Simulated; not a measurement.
# How the atoms sit in RbVCl₃

RbVCl₃ in the hexagonal space group P6₃/mmc, with a = 6.789 Å and c = 5.586 Å. Cell and atoms were relaxed with LDA.

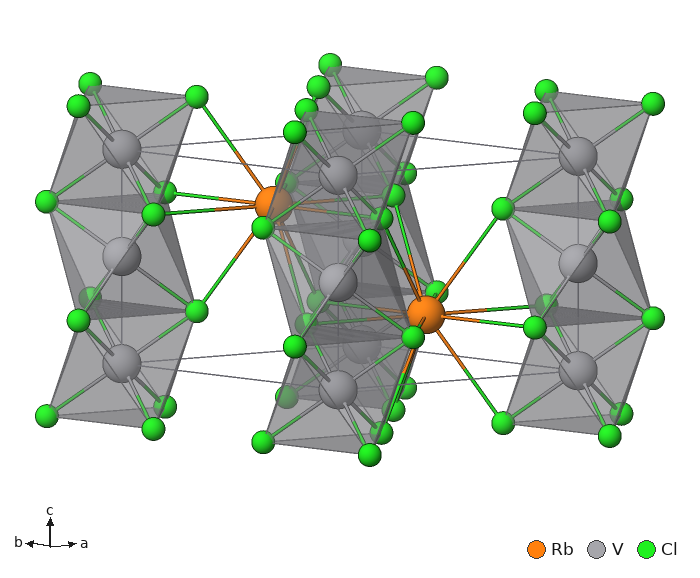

The V atoms sit inside the shaded polyhedra. Thin lines mark the conventional cell. Atoms beyond the cell are drawn where they complete the neighbours of those inside.

Each Rb has twelve Cl neighbours, 3.39–3.43 Å away, at the corners of an anticuboctahedron. Around each V lie six Cl, at the corners of an octahedron, 2.38 Å away. The VCl₆ octahedra share faces with one another. Each Cl is bound to four Rb and two V. Taken together, the bonds run through the whole crystal in three dimensions.

With 2 formula units in a cell of 222.9 Å³ the density is 3.62 g/cm³.

Measured cost: 2.5 min on 4 threads of Arm Neoverse V2, shared host (cell relaxation, LDA, spin-polarised, RbVCl3, 10 atoms, k-mesh 3×3×4, cutoff 1142.9 eV).
